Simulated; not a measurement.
# Quasi-harmonic free energies of Cu

Copper (Cu, space group Fm3̄m, No. 225). Phonons at six volumes (PBEsol) give the vibrational free energy that is added to the static energy. Triangles mark the minima; the curves are shifted so that they don't overlap.

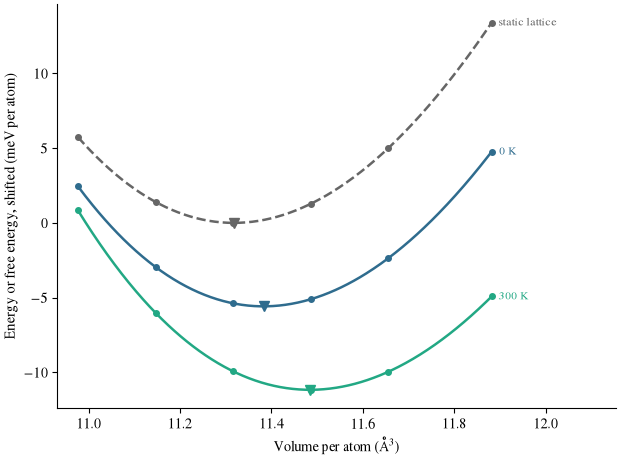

Zero-point vibrations alone move the best volume from 11.32 to 11.38 Å³ per atom, by 0.58 %. At 300 K the minimum lies at 11.49 Å³, 0.9 % above that at 0 K. Where phonons soften on expansion, a larger volume gains entropy, and with temperature that outweighs the elastic cost.

Values given without a source come from calculations.

Cost of the run (DFPT phonons, PBEsol, Cu, 1 atom, k-mesh 24×24×24, cutoff 420 eV, q-mesh 6×6×6): 13 min of wall time on 8 threads of Arm Neoverse N1, shared host.
